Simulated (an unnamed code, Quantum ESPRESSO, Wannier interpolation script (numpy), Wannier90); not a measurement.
**Spin Hall response of SnSb**

How well does SnSb turn a charge current into a spin current?

Calculated with the unnamed code; PBE, plane waves, spinors with spin–orbit coupling; Wannier interpolation.

### Step 1. The starting structure

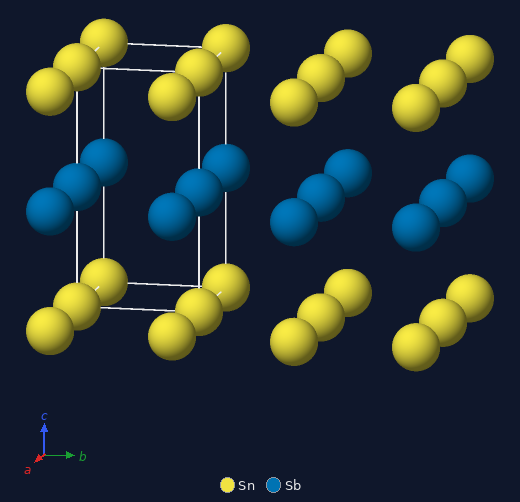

The cell as given, slightly off an axis (tin yellow, antimony blue). 2×3×1 cells are drawn. Some periodic images of atoms are drawn too.

The cell is taken from the Materials Project. The cell comes from a database of computed structures and need not be a phase that has been made.

### Step 2. Self-consistent run

A spin Hall current needs spin–orbit coupling here, so the states are spinors from the start. The run fixes the density and the energy scale for the windows of the Wannier step. A path through the zone is solved too, as a test for the model.

input.yaml reads:

```yaml
crystal:
  lattice:
    - [3.09984644, 0.0, 0.0]
    - [0.0, 3.09984644, 0.0]
    - [0.0, 0.0, 6.06215699]
  atoms:
    - { symbol: Sn, position: [0.0, 0.0, 0.0] }
    - { symbol: Sb, position: [0.0, 0.0, 0.5] }
kpoints:
  mp_grid: { grid: [7, 7, 4] }
  band_path:
    path:
      - [0.0, 0.0, 0.0]
      - [0.0, 0.5, 0.0]
      - [0.5, 0.5, 0.0]
      - [0.0, 0.0, 0.0]
      - [0.0, 0.0, 0.5]
      - [0.0, 0.5, 0.5]
    npoints: 15
scf:
  occupations: { method: fermi_dirac, width: 0.05 }
  n_extra_bands: 9
  max_iter: 120
  lower_state_search: "off"
hamiltonian:
  xc: pbe
  pseudopotentials: { kind: nc_fr }
magnetization:
  noncollinear: true
  spin_orbit: true
basis:
  ecutwfc: 870.0
output:
  write_bands: true
  eigenvalues: true
checkpoint:
  write: ck
```

Launch:

```
> dft run input.yaml --threads 4 --pin off --max-ram 9216MiB --backend cpu --events-out ev --progress --plain --runs-dir out
```

Numbers of over 12 decimals in the logs are rounded to 6 here.

Output:

```text
Warning: basis.ecutwfc = 870 eV is below the records' recommended 1088.45545 eV, and the density's cutoff is lower with it unless basis.ecutrho_ratio is high enough to keep the records' density cutoff: compare with a run at a higher cutoff
scf.n_extra_bands = 9 over 29 filled bands (N_el = 29.0): the run solves 38 bands
Engine: dft, aarch64-unknown-linux-gnu
Pseudopotentials: kind: nc_fr
Pseudopotential: Sn, nc_fr, valence charge 14, recommended cutoff 979.609905 eV (normal), Sn.nc_fr.paw (PseudoDojo's, or run here from an input of PseudoDojo's: the run reads no file of this project's for it)
Pseudopotential: Sb, nc_fr, valence charge 15, recommended cutoff 1088.45545 eV (normal), Sb.nc_fr.paw (PseudoDojo's, or run here from an input of PseudoDojo's: the run reads no file of this project's for it)
Functional definition: PBE
  parameter kappa = 0.804
  parameter beta = 0.066725
  exchange = pbe_x(kappa = kappa, mu = beta*pi^2/3)
  correlation = pbe_c(beta = beta)
non-collinear run that drives no moment, with spin-orbit: no starting moment large enough to seed its density (crystal.atoms[].spin), no starting occupations that ask for one, no magnetisation constraint and no magnetic field, so the semilocal B_xc is pinned to zero
Crystal: 2 atoms, lattice volume = 58.252 Å³
Basis set: ecut = 870 eV, 3429 PW (Γ)
Bands: 38, of which v1, the nominal top of the filled ones, is band 29 counted from 1 (28 counted from 0)
Symmetry: 16 space group operations + 16 with time reversal
Magnetic group: BNS 123.340 (UNI 1000), of the structure as read, at distance tolerance 3.9e-5 Å
k-points: 30 of 196
Projection manifold: j_resolved (fully-relativistic pseudo-atomic orbitals)
Non-local potential: Sn, projectors of the file, l = 0: 2, l = 1: 4, l = 2: 4, l = 3: 4
Non-local potential: Sb, projectors of the file, l = 0: 2, l = 1: 4, l = 2: 4, l = 3: 4
Initial density: superposition of atomic densities (chi_scale 0.1, normalization cell, long waves kept (reshape's long-wave potential 0.02 eV rms))
Initial wavefunctions: pseudopotential atomic-orbital guess
Functional: x = pbe(κ = 0.804, μ = 0.219515), c = pbe(β = 0.066725)
SCF iter   1: F=—  HF=-4617.229010 eV  |F-HF|=—  |Δ(HF+E_count)|=         —  Δρ=1.54e-2  dr2=3.19e-1  dr2_m=0.00e0 (ungated)  ethr=3.10e-3  |M|=0.00e0 ∫|m|=0.00e0 μB  |m|>n=0.0e0 m-floor=0.0e0 τ_xc=0.0e0  β_m=0.30  ⟨swp⟩=9.4  Hψ=2997  notcnv=0  defer=2
preconditioner: auto → Kerker (q_TF=auto, 2.429 Å⁻¹)  [metal: Δε(μ)=0.029 eV  Ē_g=8.919 eV  σ=0.050 eV  W_gap=0.14  n_scr=16 (ndim 8)  ℏωp=14.6 eV  f_vac=0.000  D(μ)=1.56/eV (n_scr^D=8)]
spin=Noncollinear: Kerker preconditioning applied to the charge; magnetization (m_x, m_y, m_z) channels mix plain (no charge-response kernel on spin).
SCF iter   2: F=—  HF=-4617.209964 eV  |F-HF|=—  |Δ(HF+E_count)|=   1.90e-2  Δρ=1.19e-2  dr2=1.84e-1  dr2_m=0.00e0 (ungated)  ethr=1.10e-3  |M|=0.00e0 ∫|m|=0.00e0 μB  |m|>n=0.0e0 m-floor=0.0e0 τ_xc=0.0e0  β_m=0.64  ⟨swp⟩=1.2  Hψ=699  notcnv=0  defer=8
SCF iter   3: F=—  HF=-4617.187285 eV  |F-HF|=—  |Δ(HF+E_count)|=   2.27e-2  Δρ=2.39e-3  dr2=3.17e-3  dr2_m=0.00e0 (ungated)  ethr=6.35e-4  |M|=0.00e0 ∫|m|=0.00e0 μB  |m|>n=0.0e0 m-floor=0.0e0 τ_xc=0.0e0  β_m=0.82  ⟨swp⟩=3.3  Hψ=944  notcnv=0  defer=14
SCF iter   4: F=—  HF=-4617.187724 eV  |F-HF|=—  |Δ(HF+E_count)|=   4.39e-4  Δρ=7.91e-4  dr2=6.52e-4  dr2_m=0.00e0 (ungated)  ethr=1.09e-5  |M|=0.00e0 ∫|m|=0.00e0 μB  |m|>n=0.0e0 m-floor=0.0e0 τ_xc=0.0e0  β_m=0.91  ⟨swp⟩=2.8  Hψ=1042  notcnv=0  defer=58
SCF iter   5: F=—  HF=-4617.187885 eV  |F-HF|=—  |Δ(HF+E_count)|=   1.61e-4  Δρ=2.57e-4  dr2=5.53e-5  dr2_m=0.00e0 (ungated)  ethr=2.25e-6  |M|=0.00e0 ∫|m|=0.00e0 μB  |m|>n=0.0e0 m-floor=0.0e0 τ_xc=0.0e0  β_m=0.96  ⟨swp⟩=2.0  Hψ=660  notcnv=0  defer=58
SCF iter   6: F=—  HF=-4617.187896 eV  |F-HF|=—  |Δ(HF+E_count)|=   1.09e-5  Δρ=6.21e-5  dr2=1.48e-6  dr2_m=0.00e0 (ungated)  ethr=1.91e-7  |M|=0.00e0 ∫|m|=0.00e0 μB  |m|>n=0.0e0 m-floor=0.0e0 τ_xc=0.0e0  β_m=0.98  ⟨swp⟩=2.0  Hψ=683  notcnv=0  defer=68
SCF iter   7: F=-4617.187896 eV  HF=-4617.187896 eV  |F-HF|=6.25e-8  |Δ(HF+E_count)|=   5.66e-7  Δρ=2.31e-5  dr2=9.43e-8  dr2_m=0.00e0 (ungated)  ethr=3.45e-10  |M|=0.00e0 ∫|m|=0.00e0 μB  |m|>n=0.0e0 m-floor=0.0e0 τ_xc=0.0e0  ⟨swp⟩=8.5  Hψ=2471  notcnv=0
SCF 1 converged in 7 iterations: F = -4617.187896 eV  dr2 = 9.43e-8
NSCF: frozen V_eff on 76 k-points
SCF converged after 7 iterations
Magnetization: |M| = 0.0000 μB,  M = (+0.0000, +0.0000, +0.0000) μB
Absolute magnetization: 0.0000 μB (∫|m|)
  site 0: m = (+0.0000, +0.0000, +0.0000) μB, |m| = 0.0000 μB  (R = 1.25 Å)
  site 1: m = (+0.0000, +0.0000, +0.0000) μB, |m| = 0.0000 μB  (R = 1.25 Å)
Free energy (F): -4617.187896 eV
Harris-Foulkes:  -4617.187896 eV  (|F-HF|=6.25e-8)
Internal energy: -4617.179286 eV  (E = F + TS)
E sigma→0 (E₀):  -4617.183591 eV
Entropy (-TS):   -0.008610 eV (-4.305 meV/atom)
Fermi energy:    10.340206 eV
--- Per-component energies (eV) ---
  E_band       = -247.287203
  E_kinetic    = 2725.727930
  E_local      = -2042.827035  (includes V_loc(G=0)·N_el)
  E_nonlocal   = -2370.981618
  E_hartree    = 1080.321714
  E_xc         = -1217.010191
  E_vxc        = -719.859856  (∫ρ·V_xc dr)
  E_ewald      = -2792.410086
  E_smearing   = -0.008610  (= −TS)
  E_closure    = 0.000000  (closes the sum)
  Σ components = -4617.187896   (vs F -4617.187896, Δ=0.00e0)
--- Band table (eV; the first three rows and the last of 30) ---
  k-point 0: bands = [... 25 lower, 5.1759, 13.6984, 13.6984, 14.4114, 14.4114, 15.2302, 15.2302, 16.8805, ... 5 higher]
  k-point 1: bands = [... 25 lower, 6.5751, 12.6055, 12.6055, 14.0287, 14.0287, 14.5905, 14.5905, 16.4674, ... 5 higher]
  k-point 2: bands = [... 25 lower, 9.0555, 9.6630, 9.6630, 14.1840, 14.1840, 14.8329, 14.8329, 16.0457, ... 5 higher]
  k-point 29: bands = [... 25 lower, 7.7035, 8.1800, 8.1800, 9.0982, 9.0982, 9.5424, 9.5424, 13.5347, ... 5 higher]
```

Wall time 15 s (4 threads of Arm Neoverse V2, shared host); peak memory 0.88 GiB.

Reading the cycles: dr2 is the Hartree energy of the density residual (eV), the measure of convergence; HF is the Harris–Foulkes estimate of the energy, which meets the free energy F at convergence.

This step gave:

| Quantity | Value |
| --- | --- |
| Fermi energy | 10.34 eV |

The run, held to time reversal, converged; its Fermi energy lies at 10.34 eV on this program's zero.

The cutoff lies under the one recommended for these potentials, to save time; total energies need not be converged at it.

### Step 3. Wannier functions

Hall sums need up to millions of k-points, far too many to solve directly. Wannier functions carry the Hamiltonian from a coarse mesh to any point. States in the frozen window are kept exactly on the mesh, and the wide outer window gives the s and p orbitals states to project on.

Trial orbitals: Sn 5s, Sn 5p, Sb 5s and Sb 5p (16 spinor functions). The windows are counted from the Fermi energy of the run before: outer to 12.3 eV above it, frozen to 1.5 eV.

input.yaml, the sections that differ from step 2:

```yaml
kpoints:
  mp_grid: { grid: [7, 7, 4] }
checkpoint:
  read: ck
  post_process_only: true
output:
  wannier:
    kmesh: [5, 5, 3]
    projections:
      - { species: Sn, l: s, shell: 5 }
      - { species: Sn, l: p, shell: 5 }
      - { species: Sb, l: s, shell: 5 }
      - { species: Sb, l: p, shell: 5 }
    seedname: w
    disentanglement: { window: [-1.66, 22.66], frozen_window: [-1.66, 11.85] }
# crystal, scf, hamiltonian, magnetization, basis: as in step 2
```

Output:

```text
[...]
Crystal: 2 atoms, lattice volume = 58.252 Å³
Basis set: ecut = 870 eV, 3429 PW (Γ)
Bands: 38, of which v1, the nominal top of the filled ones, is band 29 counted from 1 (28 counted from 0)
[... 1 set-up line left out ...]
[...]
k-points: 30 of 196
Projection manifold: j_resolved (fully-relativistic pseudo-atomic orbitals)
[...]
Stability of the state it starts from, as read at its close in the noncollinear treatment: not read negative (Ritz values of 1 − χ₀K, real part plus size of imaginary part, from 0.81 to 0.96, by its mixing steps under the symmetry group of the SCF that read it)
[...]
NSCF: frozen V_eff on 30 k-points
SCF 1: post-processed at a frozen density
[...]
WARN: eigensolver did not converge in 4 slots of this pass, the one above among them; of largest residual over every band (k=1): 2 band(s) unlocked (lowest unlocked band 36, counted from 0; max residual 1.79e-4 eV among the unlocked bands, 1.79e-4 eV over every band); of lowest unlocked band (k=0): band 36
the Wannier pass solved 15 of the 75 points of its mesh, and has the states at the others by symmetry: states obtained by the crystal's operations at points that were solved too leave a residual of 3.25e-13 eV (read by the count's bands and the next), within 6.67e-6 eV
[...]
post-processed at a frozen density (a non-self-consistent diagonalisation pass)
Frozen density: held to its close (this run's Kohn–Sham map moves it by 1.000 times the closing residual that it is held to, a close tighter than 2.5e-8 e/Å³ being held as that figure; up to 4 times is held)
Magnetization: |M| = 0.0000 μB,  M = (+0.0000, +0.0000, +0.0000) μB
Absolute magnetization: 0.0000 μB (∫|m|)
  site 0: m = (+0.0000, +0.0000, +0.0000) μB, |m| = 0.0000 μB  (R = 1.25 Å)
  site 1: m = (+0.0000, +0.0000, +0.0000) μB, |m| = 0.0000 μB  (R = 1.25 Å)
Free energy (F): -4617.187896 eV
[...]
Internal energy: -4617.179286 eV  (E = F + TS)
E sigma→0 (E₀):  -4617.183591 eV
Entropy (-TS):   -0.008610 eV (-4.305 meV/atom)
Fermi energy:    10.340206 eV
[...]
--- Band table (eV; the first three rows and the last of 30) ---
  k-point 0: bands = [... 25 lower, 5.1759, 13.6984, 13.6984, 14.4114, 14.4114, 15.2302, 15.2302, 16.8805, ... 5 higher]
  k-point 1: bands = [... 25 lower, 6.5751, 12.6055, 12.6055, 14.0287, 14.0287, 14.5905, 14.5905, 16.4674, ... 5 higher]
  k-point 2: bands = [... 25 lower, 9.0555, 9.6630, 9.6630, 14.1840, 14.1840, 14.8329, 14.8329, 16.0457, ... 5 higher]
  k-point 29: bands = [... 25 lower, 7.7035, 8.1800, 8.1800, 9.0982, 9.0982, 9.5424, 9.5424, 13.5347, ... 5 higher]
```

Elapsed: 26 s, on 4 threads; peak memory 0.95 GiB; 1.7 min of CPU time.

The run warns that some states missed the solver's threshold; the test on the path below shows whether that reached the model.

The run wrote the overlaps, projections and energies for the next step.

### Step 4. Sums over the zone

Now the model is summed over the zone. Several meshes show the convergence; the finer ones use the symmetry of the state to skip equivalent points.

A script picks the subspace from the projections, lowers the spread by a short descent, and takes spin and orbital operators from the orthonormalised projections. Pairs of states closer than 0.02 eV are damped in the spin and orbital sums (the key broadening serves the optics alone). Meshes are rounded to multiples of the Wannier mesh, and the results are averaged over the point group, which imposes its zeros and equalities. The tops of the windows are set anew from the energies on the Wannier mesh. 

berry.in reads:

```
seed = w
model = projections
fermi_energy = 10.34021
temperature = 300
threads = 4
electrons = 9
meshes = 30 30 18  65 65 39  95 95 57
reduce_mesh = true
outer_window = -1.66 21.31
frozen_window = -1.66 13.28
subspace_iterations = 15
spread_steps = 150
start = atomic
broadening = 0.2
bands_file = bands.tsv
path = 0 0 0  0 0.5 0  0.5 0.5 0  0 0 0  0 0 0.5  0 0.5 0.5
check_window = 1.5
```

Launch:

```
> python berry.py berry.in
```

Output:

```text
Wannier interpolation of Berry-phase quantities

 bands 50, functions 16, k-points 75 (5 5 3), neighbours 6
 states in the outer window: 20 to 28; frozen: 6 to 14
 subspace: Omega_I = 25.1796 A^2 after 14 iterations; least singular value of the projections 4.09e-01; spread descent 15 steps; share on the trial orbitals 0.9955
 total spread 36.4181 A^2
   n      centre (A)                     spread (A^2)
   1    0.0000    0.0000    0.0000     1.6603
   2    0.0000    0.0000    0.0000     1.6603
   3    0.0000    0.0000    0.0000     2.7202
   4    0.0000    0.0000    0.0000     2.7202
   5    0.0000    0.0000    0.0000     2.6258
   6    0.0000    0.0000    0.0000     2.6258
[...]
sums are averaged over 32 operations of the point group (16 with time reversal)
 Fermi level of the model for 9 electrons at 300 K: 10.1908 eV (-149 meV from the typed one)

 bands on the path within 1.5 eV of the Fermi level: miss against the run's own, r.m.s. 158.7 meV, largest 349 meV (378 levels)
 model ready after 2 s

 anomalous Hall conductivity at the Fermi level (S/cm)
   mesh            T = 0: yz          zx          xy    |  T: yz          zx          xy       seconds   points summed
   30   30   18          0.0         0.0         0.0  |         0.0         0.0         0.0       1.5     16200
   65   65   39          0.0         0.0         0.0  |         0.0         0.0         0.0       1.4     14700
   95   95   57          0.0         0.0         0.0  |         0.0         0.0         0.0       3.7     41250
 mesh 30 30 18: spin Hall z:xy x:yz y:zx    -187.6    -194.1    -231.3; orbital    -692.4    -830.1    -988.7; Nernst   0.000   0.000   0.000
 mesh 65 65 39: spin Hall z:xy x:yz y:zx    -208.9    -209.7    -251.6; orbital    -747.8    -820.7    -981.3; Nernst   0.000   0.000   0.000
 mesh 95 95 57: spin Hall z:xy x:yz y:zx    -204.1    -211.6    -254.5; orbital    -775.7    -823.6   -1049.0; Nernst   0.000   0.000   0.000
 largest part removed by the averaging on the shifted mesh 30 30 18 (noise of model and mesh): ahc 0, shc 45, ohc 62

 at the Fermi level, T = 300 K: states below 9.000, density of states 1.162 /eV a cell
[...]
plasma energies xx yy zz (eV):   10.086   10.086    8.859
[...]
spin Hall conductivity ((hbar/e) S/cm); rows current, columns field
   x         0.0        0.0        0.0
             0.0        0.0     -211.6
             0.0      254.5        0.0
   y         0.0        0.0      211.6
             0.0        0.0        0.0
          -254.5        0.0        0.0
   z         0.0     -204.1        0.0
           204.1        0.0        0.0
             0.0        0.0        0.0
 orbital (atom-centred) Hall conductivity ((hbar/e) S/cm); rows current, columns field
   x         0.0        0.0        0.0
             0.0        0.0     -823.6
             0.0     1049.0        0.0
   y         0.0        0.0      823.6
             0.0        0.0        0.0
         -1049.0        0.0        0.0
   z         0.0     -775.7        0.0
           775.7        0.0        0.0
             0.0        0.0        0.0
[...]
done after 9 s
```

Elapsed: 8.8 s, on 4 threads; peak memory 0.14 GiB; 31 s of CPU time.

The model misses the run's bands near the Fermi energy by more than 50 meV r.m.s. or 400 meV, so its sums are not taken as properties.

This step gave:

* least singular value of the projections: 0.4085
* miss along the path near the Fermi energy, r.m.s.: 0.1587 eV
* miss along the path near the Fermi energy, largest: 0.3488 eV

### Step 5. Summary of results

| Quantity | Value |
| --- | --- |
| Hall conductivities | none obtained |

What this shows: No Hall value is taken from this chain: the model missed its limits, as told above.

[Logs and program files are shortened in this print: banners, set-up blocks, solver, clock and traceback lines can be left out without a mark of their own.]

[Logs are printed without paths, hosts, clocks, repeated set-up lines and the standing remarks that a program may print on its own settings, such as how far it seeks lower states.]

[Hosts, paths, dates, database ids (printed as entryN), source tags and the programs' standing remarks are cut or masked in the printed files.]

[Where a cell is said to come from a database of computed structures, the database is the Materials Project.]

[Lattice constants of own cells that a recipe calls measured were typed without a cited source.]

[This study's Quantum ESPRESSO runs used version 7.5.]
